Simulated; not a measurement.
# Levels of theory for the phonons of Os (P6_3/mmc, 2 atoms in the cell), part 2 of 3

Wanted: the same phonon run on Os (P6_3/mmc, 2 atoms in the cell) at several levels of theory.

DFT PBEsol, scalar-relativistic, plane waves, PAW; PAW set soft_1 (the session's first sound run).

So far. Step 3 (Tight relaxation): The forces vanish by symmetry and the pressure is 0.000 GPa, within the tolerances set. The cell now holds 13.89 Å³/atom.

### Step 4. Phonons at this level, cutoff 420 eV, spin none

Phonons at the base level, against which the other rungs are read.

input.yaml reads:

```yaml
crystal:
  lattice:
    - [2.7278821794, 0.0, 0.0]
    - [-1.3639410897, 2.3624152659, 0.0]
    - [0.0, 0.0, 4.3111672218]
  atoms:
    - { symbol: Os, position: [0.3333333333, 0.6666666667, 0.25] }
    - { symbol: Os, position: [0.6666666667, 0.3333333333, 0.75] }
kpoints:
  mp_grid: { grid: [18, 18, 12] }
hamiltonian:
  xc: pbesol
  pseudopotentials: { kind: paw, paw: { folder: soft_1 }, xc_functional: pbe }
scf:
  occupations: { method: methfessel_paxton, width: 0.2 }
output:
  eigenvalues: true
phonons:
  method: dfpt
```

Started as:

```
$ dft run input.yaml --threads 4 --pin off --max-ram 16384MiB --backend cpu --events-out ev --progress --plain --runs-dir out
```

Numbers of over 12 decimals in the logs are rounded to 6 here.

What it wrote:

```text
zone centre: on kpoints.mp_grid the ground state, and the responses unless they are solved on pairs of k-points, stand on 637 of the mesh's 3888 k-points, reduced under 4 symmetry operations, with k and −k counted as one. Each operation leaves every solved displacement unchanged or reverses it
[...]
Crystal: 2 atoms, lattice volume = 27.783 Å³
Basis set: ecut = 420 eV, 537 PW (Γ), exchange–correlation on 40×40×60 points (8 copies of the dense FFT grid, shifted against one another)
Bands: 20, of which v1, the nominal top of the filled ones, is band 16 counted from 1 (15 counted from 0)
Symmetry: 24 space group operations
k-points: 637 of 3888 (irreducible under 4 space group operations, time reversal used)
[...]
SCF iter   1: F=—  HF=-22505.016587 eV  |F-HF|=—  |Δ(HF+E_count)|=         —  Δρ=6.35e-2  dr2=9.52e-1  ethr=3.10e-3  ⟨swp⟩=5.0  Hψ=115689  notcnv=0  defer=53
automatic band count: the SCF goes on with 24 bands, as 20 were too few: they end inside the smearing window of the response
[...]
SCF iter   2: F=—  HF=-22504.771771 eV  |F-HF|=—  |Δ(HF+E_count)|=   2.45e-1  S|Δr|=    0.00e0  Δρ=3.75e-2  dr2=3.24e-1  ethr=2.98e-3  ⟨swp⟩=2.0  Hψ=23088  notcnv=0  defer=725
[...]
SCF iter   8: F=-22504.656562 eV  HF=-22504.656562 eV  |F-HF|=0.00e0  |Δ(HF+E_count)|=  4.26e-10  S|Δr|=    0.00e0  Δρ=1.01e-7  dr2=1.73e-12  ethr=1.00e-12  ⟨swp⟩=8.9  Hψ=86061  notcnv=0
SCF 1 converged in 8 iterations: F = -22504.656562 eV  dr2 = 1.73e-12
[...]
DFPT response loops at Γ: preconditioner auto → Kerker (q_TF=auto, 2.793 Å⁻¹) (partly filled bands, converged f_vac=0.000); β = 1.00, the filter's whole step (`scf.mixing.beta` (0.50) is not read by the response loops under this deck's `scf.mixing.preconditioner`; to damp them name `kerker` or `kerker_dos`, under which they read `scf.mixing.beta`, and type it under 1.00, their step now; both keys bind the ground state too); Broyden in place of MSR1
SCF converged after 8 iterations
[...]
Free energy (F): -22504.656562 eV
[...]
Internal energy: -22504.656738 eV  (E = F + TS)
E sigma→0 (E₀):  -22504.656606 eV
Entropy (-TS):   0.000176 eV (0.088 meV/atom)
Fermi energy:    26.052882 eV
[...]
--- Band table (eV; the first three rows and the last of 637) ---
  k-point 0: bands = [... 12 lower, 23.2104, 23.8090, 23.8090, 24.4774, 24.4774, 26.0493, 27.7713, 27.7713, ... 4 higher]
  k-point 1: bands = [... 12 lower, 23.1582, 23.7498, 23.7498, 24.6154, 24.6154, 25.7535, 27.7854, 27.7854, ... 4 higher]
  k-point 2: bands = [... 12 lower, 23.0122, 23.5900, 23.5900, 24.9676, 24.9676, 25.0162, 27.8039, 27.8039, ... 4 higher]
  k-point 636: bands = [... 12 lower, 22.5841, 22.5841, 24.3931, 24.3931, 28.3666, 28.3666, 30.9518, 30.9518, ... 4 higher]
--- Phonons (Γ-DFPT): 2 representative perturbations + reference, on 637 of 3888 k-points (Σ response iterations 4) ---
  k mesh reduced under 4 symmetry operations, with k and −k counted as one. Each operation leaves every solved displacement unchanged or reverses it
  ASR residual: 1.436e-5 → 0.000e0 eV/Å²; symmetrization residual: 3.411e-13 eV/Å²
  ASR residual per site (eV/Å²): 1.44e-5 1.44e-5
  Γ frequencies (cm⁻¹): 0.00 0.00 0.00 166.33 166.33 225.25
  non-analytic LO–TO correction: not included (Born effective charges unavailable; polar crystals: no LO–TO splitting at Γ)
```

The job ended after 18 s (4 threads of Arm Neoverse V2, shared host; peak memory 1.2 GiB).

In the SCF lines HF is the Harris–Foulkes energy and dr2 the Hartree energy of the density residual, in eV; the loop may stop once dr2 is under the threshold and the program's other checks hold. Hψ counts applications of the Hamiltonian.

Numbers from this step:

- sum-rule residual before enforcement: 1.44e-5 eV/Å²
- point group: 6/mmm
- highest optical mode at the zone centre (no LO-TO term): 225.2 cm⁻¹
- lowest optical zone-centre mode: 166.3 cm⁻¹

Patterns of degenerate modes are one choice out of their space. Modes at Γ:

```
mode  frequency (cm⁻¹)  symmetry
   1               0.0  acoustic
   2               0.0  acoustic
   3               0.0  acoustic
   4             166.3       E2g
   5             166.3       E2g
   6             225.2       B1g
```

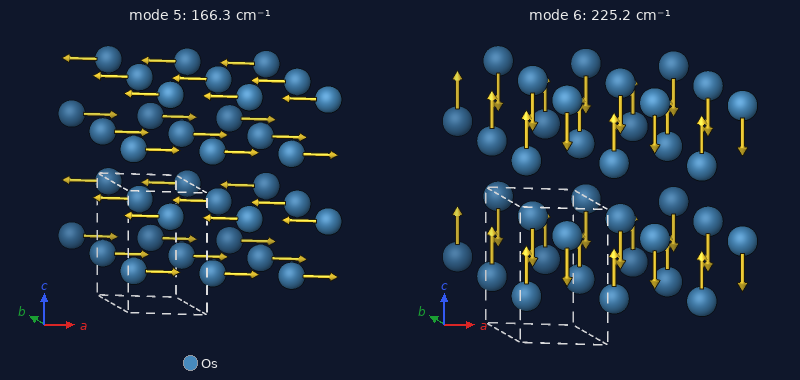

Displacement patterns of modes 5 and 6 at Γ; arrows are exaggerated. 3×3×2 cells are drawn.

Acoustic zeros apart, the lowest mode solved is real, 166 cm⁻¹.

### Step 5. Relaxation at the next level, cutoff 420 eV, spin none

LDA is the simplest rung. It overbinds, so a smaller cell is to be expected. The cell is relaxed at this level first, starting from the base cell; the level goes from PBEsol, PAW; PAW set soft_1 to LDA, PAW; PAW set soft_1.

This step: DFT LDA, scalar-relativistic, plane waves, PAW; PAW set soft_1.

input.yaml, the sections that differ from step 4:

```yaml
hamiltonian:
  xc: lda
  pseudopotentials: { kind: paw, paw: { folder: soft_1 }, xc_functional: pbe }
output:
  forces: true
  stress: true
  eigenvalues: true
  write_density: true
  write_potential: true
  elf: true
  volumetric_format: npy
relax:
  adjacent_minimum: "off"
  f_tol: 0.001
  max_steps: 60
  cell: { stress_tol: 0.01 }
# crystal, kpoints, scf: as in step 4
# phonons: removed
```

What it wrote:

```text
[...]
Crystal: 2 atoms, lattice volume = 27.783 Å³
Basis set: ecut = 420 eV, 537 PW (Γ)
Bands: 20, of which v1, the nominal top of the filled ones, is band 16 counted from 1 (15 counted from 0)
Symmetry: 24 space group operations
[...]
k-points: 259 of 3888
[...]
k-point 258: bands = [... 12 lower, 22.8098, 22.8098, 24.8824, 24.8824, 27.9805, 27.9805, 34.8861, 34.8861]
--- Relaxed structure (5 steps of the walk, 4 accepted, 2 SCFs on fresh bases) ---
[...]
cell:  # Å, volume = 27.3966 Å³
    - [2.715253, 0.0, 0.0]
    - [-1.357627, 2.351478, 0.0]
    - [0.0, 0.0, 4.290866]
  atoms:
    - { symbol: Os, position: [0.333333, 0.666667, 0.250000] }
    - { symbol: Os, position: [0.666667, 0.333333, 0.75] }
[key lines of the parts left out:]
SCF converged after 4 iterations
Free energy (F): -22239.070714 eV
Fermi energy:    26.299815 eV
P = ⅓ Tr σ = -0.0000 GPa (-0.000 kbar)
```

Run time: 9.7 s. Hardware: 4 threads; peak memory 0.41 GiB; 36 s of CPU time.

Relaxation path:

```
step  energy less that of the first step (eV)  largest force component (eV/Å)  pressure (GPa)  volume (Å³)
   1                                   0.0000                          0.0000           -6.09        27.78
   2                                   0.0258                          0.0000           14.12        26.60
   3                                  -0.0076                          0.0000           -0.34        27.42
   4                                  -0.0077                          0.0000            0.01        27.40
  5*                                  -0.0075                          0.0000            0.01        27.40
   6                                  -0.0075                          0.0000            0.00        27.40
  7*                                  -0.0075                          0.0000            0.00        27.40
```

Relaxation steps marked * repeat the geometry before them on a plane-wave basis chosen anew for their cell, so energy and pressure can jump there. Relaxation step 2 was tried and not accepted.

The run keeps the 24 symmetry operations that it works with, so distortions that break them were not tested.

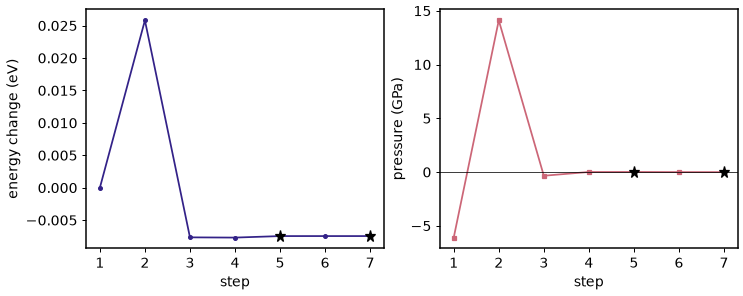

Energy and pressure along the relaxation. Stars mark steps on a basis chosen anew.

```
conventional cell, symmetrised  before  after  change
                         a (Å)   2.728  2.715  -0.5 %
                         b (Å)   2.728  2.715  -0.5 %
                         c (Å)   4.311  4.291  -0.5 %
              volume (Å³/atom)   13.89  13.70  -1.4 %
```

The relaxed structure:

```xyz
2
Lattice="2.7153 0.0000 0.0000 -1.3576 2.3515 0.0000 0.0000 0.0000 4.2909" Properties=species:S:1:pos:R:3 pbc="T T T"
Os    0.0000    1.5677    1.0727
Os    1.3576    0.7838    3.2181
```

Numbers from this step:

```yaml
pressure: -5.38e-6 GPa
volume_per_atom: 13.70 Å³
```

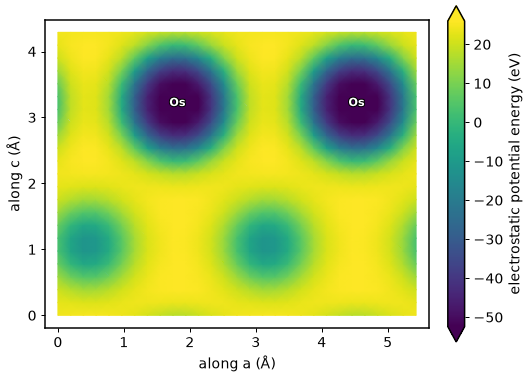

Electrostatic potential energy in the ac plane at fractional y = 0.333, with atoms of Os within 0.2 Å of it. With pseudopotentials it is smooth inside the atoms' cores, unlike the true potential.

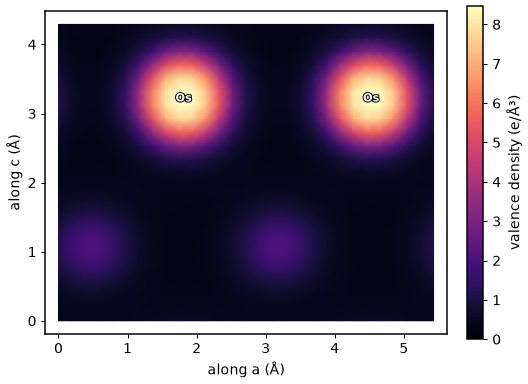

Valence density in the ac plane at fractional y = 0.333, with atoms of Os within 0.2 Å of it. It is the smooth field of the valence electrons, not physical close to the nuclei.

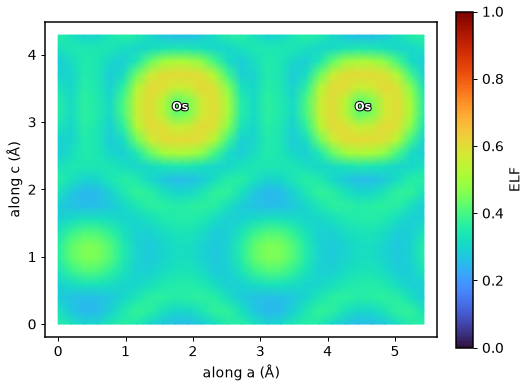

ELF in the ac plane at fractional y = 0.333, with atoms of Os within 0.2 Å of it. It is the smooth field of the valence electrons, not physical close to the nuclei.

The volume is 13.70 Å³/atom, -1.4 % against the base level.

The cell shrank by 1.4 % in volume.

### Step 6. Phonons at this level, cutoff 420 eV, spin none (run 2)

Phonons at this level's own cell.

input.yaml, the sections that differ from step 5:

```yaml
crystal:
  lattice:
    - [2.715253372, 0.0, 0.0]
    - [-1.357626686, 2.3514783979, 0.0]
    - [0.0, 0.0, 4.2908662939]
  atoms:
    - { symbol: Os, position: [0.3333333333, 0.6666666667, 0.25] }
    - { symbol: Os, position: [0.6666666667, 0.3333333333, 0.75] }
output:
  eigenvalues: true
phonons:
  method: dfpt
# kpoints, hamiltonian, scf: as in step 5
# relax: removed
```

What it wrote:

```text
[...]
Crystal: 2 atoms, lattice volume = 27.397 Å³
Basis set: ecut = 420 eV, 537 PW (Γ), exchange–correlation on 40×40×60 points (8 copies of the dense FFT grid, shifted against one another)
Bands: 20, of which v1, the nominal top of the filled ones, is band 16 counted from 1 (15 counted from 0)
Symmetry: 24 space group operations
k-points: 637 of 3888 (irreducible under 4 space group operations, time reversal used)
[...]
k-point 2: bands = [... 12 lower, 23.1982, 23.7856, 23.7856, 25.1887, 25.1887, 25.3391, 28.0825, 28.0825, ... 4 higher]
  k-point 636: bands = [... 12 lower, 22.8079, 22.8079, 24.6054, 24.6054, 28.6607, 28.6607, 31.3132, 31.3132, ... 4 higher]
[...]
ASR residual: 1.049e-4 → 0.000e0 eV/Å²; symmetrization residual: 1.480e-13 eV/Å²
  ASR residual per site (eV/Å²): 1.05e-4 1.05e-4
  Γ frequencies (cm⁻¹): 0.00 0.00 0.00 168.51 168.51 228.83
[...]
[key lines of the parts left out:]
SCF converged after 8 iterations
Free energy (F): -22239.070715 eV
Fermi energy:    26.299815 eV
```

Wall time 18 s (4 threads); peak memory 1.2 GiB.

The highest optical mode at the zone centre (no LO-TO term) is 228.8 cm⁻¹, +3.6 cm⁻¹ against the base run, at a volume -1.4 % from the base. Acoustic zeros apart, the lowest mode solved is real, 169 cm⁻¹.

### Step 7. Relaxation at the next level, cutoff 420 eV, spin none (run 2)

PBE is the common GGA; it tends to give cells a little large. The cell is relaxed at this level first, starting from the base cell; the level goes from PBEsol, PAW; PAW set soft_1 to PBE, PAW; PAW set soft_1.

This step: DFT PBE, scalar-relativistic, plane waves, PAW; PAW set soft_1.

input.yaml reads:

```yaml
crystal:
  lattice:
    - [2.7278821794, 0.0, 0.0]
    - [-1.3639410897, 2.3624152659, 0.0]
    - [0.0, 0.0, 4.3111672218]
  atoms:
    - { symbol: Os, position: [0.3333333333, 0.6666666667, 0.25] }
    - { symbol: Os, position: [0.6666666667, 0.3333333333, 0.75] }
kpoints:
  mp_grid: { grid: [18, 18, 12] }
hamiltonian:
  xc: pbe
  pseudopotentials: { kind: paw, paw: { folder: soft_1 } }
scf:
  occupations: { method: methfessel_paxton, width: 0.2 }
output:
  forces: true
  stress: true
  eigenvalues: true
  write_density: true
  write_potential: true
  elf: true
  volumetric_format: npy
relax:
  adjacent_minimum: "off"
  f_tol: 0.001
  max_steps: 60
  cell: { stress_tol: 0.01 }
```

What it wrote:

```text
[...]
Crystal: 2 atoms, lattice volume = 27.783 Å³
Basis set: ecut = 420 eV, 537 PW (Γ), exchange–correlation on 40×40×60 points (8 copies of the dense FFT grid, shifted against one another)
Bands: 20, of which v1, the nominal top of the filled ones, is band 16 counted from 1 (15 counted from 0)
Symmetry: 24 space group operations
[...]
k-points: 259 of 3888
[...]
k-point 258: bands = [... 12 lower, 22.0269, 22.0269, 24.0622, 24.0622, 26.9725, 26.9725, 33.5427, 33.5427]
--- Relaxed structure (6 steps of the walk, 5 accepted, 2 SCFs on fresh bases) ---
[...]
cell:  # Å, volume = 28.5507 Å³
    - [2.753326, 0.0, 0.0]
    - [-1.376663, 2.384451, 0.0]
    - [0.0, 0.0, 4.348806]
  atoms:
    - { symbol: Os, position: [0.333333, 0.666667, 0.25] }
    - { symbol: Os, position: [0.666667, 0.333333, 0.75] }
[key lines of the parts left out:]
SCF converged after 4 iterations
Free energy (F): -22771.841050 eV
Fermi energy:    25.388017 eV
P = ⅓ Tr σ = -0.0001 GPa (-0.001 kbar)
```

Elapsed: 11 s, on 4 threads; peak memory 0.42 GiB; 41 s of CPU time.

The steps of the relaxation:

```
step  energy less that of the first step (eV)  largest force component (eV/Å)  pressure (GPa)  volume (Å³)
   1                                   0.0000                          0.0000           11.59        27.78
   2                                   0.0719                          0.0000          -18.71        30.13
   3                                  -0.0261                          0.0000           -1.13        28.63
   4                                  -0.0264                          0.0000           -0.06        28.56
   5                                  -0.0264                          0.0000            0.00        28.55
  6*                                  -0.0270                          0.0000           -0.02        28.55
   7                                  -0.0270                          0.0000            0.00        28.55
  8*                                  -0.0270                          0.0000            0.00        28.55
```

Relaxation steps marked * repeat the geometry before them on a plane-wave basis chosen anew for their cell, so energy and pressure can jump there. Relaxation step 2 was tried and not accepted.

The run keeps the 24 symmetry operations that it works with, so distortions that break them were not tested.

```
conventional cell, symmetrised  before  after  change
                         a (Å)   2.728  2.753  +0.9 %
                         b (Å)   2.728  2.753  +0.9 %
                         c (Å)   4.311  4.349  +0.9 %
              volume (Å³/atom)   13.89  14.28  +2.8 %
```

The relaxed structure:

```xyz
2
Lattice="2.7533 0.0000 0.0000 -1.3767 2.3845 0.0000 0.0000 0.0000 4.3488" Properties=species:S:1:pos:R:3 pbc="T T T"
Os    0.0000    1.5896    1.0872
Os    1.3767    0.7948    3.2616
```

The volume is 14.28 Å³/atom, +2.8 % against the base level.

The cell grew by 2.8 % in volume.

### Step 8. Phonons at this level, cutoff 420 eV, spin none (run 3)

Phonons at this level's own cell.

input.yaml, the sections that differ from step 7:

```yaml
crystal:
  lattice:
    - [2.7533263201, 0.0, 0.0]
    - [-1.3766631601, 2.3844505381, 0.0]
    - [0.0, 0.0, 4.3488058356]
  atoms:
    - { symbol: Os, position: [0.3333333333, 0.6666666667, 0.25] }
    - { symbol: Os, position: [0.6666666667, 0.3333333333, 0.75] }
output:
  eigenvalues: true
phonons:
  method: dfpt
# kpoints, hamiltonian, scf: as in step 7
# relax: removed
```

What it wrote:

```text
[...]
Crystal: 2 atoms, lattice volume = 28.551 Å³
Basis set: ecut = 420 eV, 573 PW (Γ), exchange–correlation on 40×40×60 points (8 copies of the dense FFT grid, shifted against one another)
Bands: 20, of which v1, the nominal top of the filled ones, is band 16 counted from 1 (15 counted from 0)
Symmetry: 24 space group operations
k-points: 637 of 3888 (irreducible under 4 space group operations, time reversal used)
[...]
k-point 2: bands = [... 12 lower, 22.4783, 23.0244, 23.0244, 24.3383, 24.3383, 24.3813, 27.0595, 27.0595, ... 4 higher]
  k-point 636: bands = [... 12 lower, 22.0401, 22.0401, 23.8004, 23.8004, 27.5938, 27.5938, 30.1049, 30.1049, ... 4 higher]
[...]
ASR residual: 7.817e-5 → 0.000e0 eV/Å²; symmetrization residual: 8.119e-10 eV/Å²
  ASR residual per site (eV/Å²): 7.82e-5 7.82e-5
  Γ frequencies (cm⁻¹): 0.00 0.00 0.00 160.77 160.77 215.67
[...]
[key lines of the parts left out:]
SCF converged after 8 iterations
Free energy (F): -22771.841050 eV
Fermi energy:    25.388018 eV
```

Wall time 21 s (4 threads); peak memory 1.3 GiB; 76 s of CPU time.

Patterns of degenerate modes are one choice out of their space. Modes at Γ:

```
mode  frequency (cm⁻¹)  symmetry
   1               0.0  acoustic
   2               0.0  acoustic
   3               0.0  acoustic
   4             160.8       E2g
   5             160.8       E2g
   6             215.7       B1g
```

The highest optical mode at the zone centre (no LO-TO term) is 215.7 cm⁻¹, -9.6 cm⁻¹ against the base run, at a volume +2.8 % from the base. Acoustic zeros apart, the lowest mode solved is real, 161 cm⁻¹.

(Continued in part 3 of 3.)

[Logs are printed without paths, hosts, clocks, repeated set-up lines and the standing remarks that a program may print on its own settings, such as how far it seeks lower states.]

[Hosts, paths, dates, database ids (printed as entryN), source tags and the programs' standing remarks are cut or masked in the printed files.]
